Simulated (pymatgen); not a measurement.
# X-ray and neutron powder patterns of Cu₃P₂O₈

Cu₃P₂O₈, triclinic, space group P1̄ (No. 2), with a = 4.856 Å, b = 5.291 Å, c = 6.187 Å, α = 72.4°, β = 87.0° and γ = 68.5°. The two patterns below are simulations from the same structure, for Co Kα radiation (1.7903 Å) and neutrons of 1.594 Å (without magnetic scattering). The axis Q = 4π sin θ/λ doesn’t depend on the wavelength, so lines of the same planes stand at the same place.

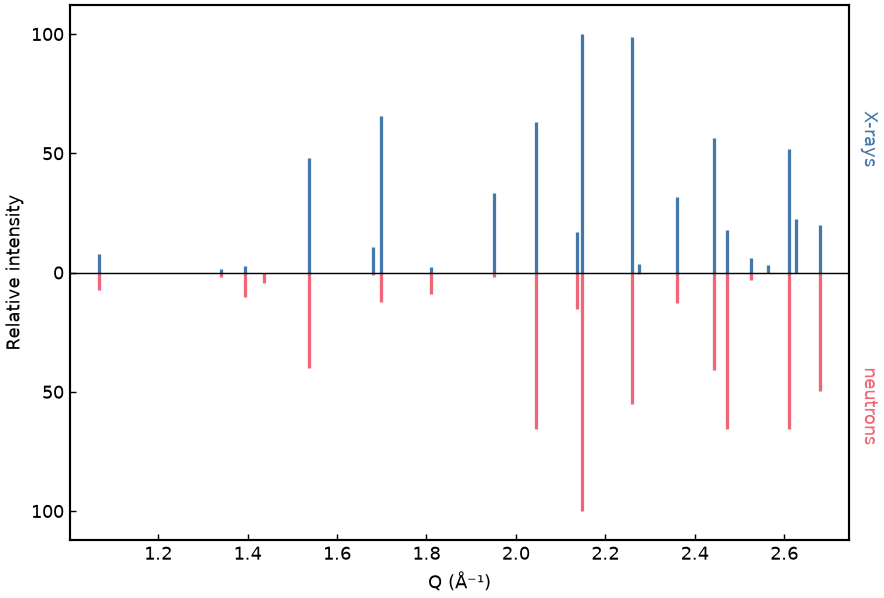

(012), at d = 2.927 Å, is the strongest line with both in the range shown. (102̄) goes from 18 % with X-rays to 66 % with neutrons. (101̄) goes from 66 % with X-rays to 12 % with neutrons. X-rays scatter from electrons, so Cu with 29 of them outweighs O with 8, and the atoms' scattering falls off towards high Q. Neutrons scatter from nuclei, without such a fall-off, and with scattering lengths that have nothing to do with the number of electrons: 7.7 fm for Cu, 5.1 fm for P and 5.8 fm for O. Both patterns are scaled to their strongest line in the range shown; lines under about 0.5 % are missing.

Wall times of the underlying runs (pymatgen, Cu3P2O8), all on 1 thread of Arm Neoverse V2, shared host:

| run | wall time |
| --- | --- |
| X-ray powder pattern | 1.5 s |
| neutron powder pattern | 1.5 s |
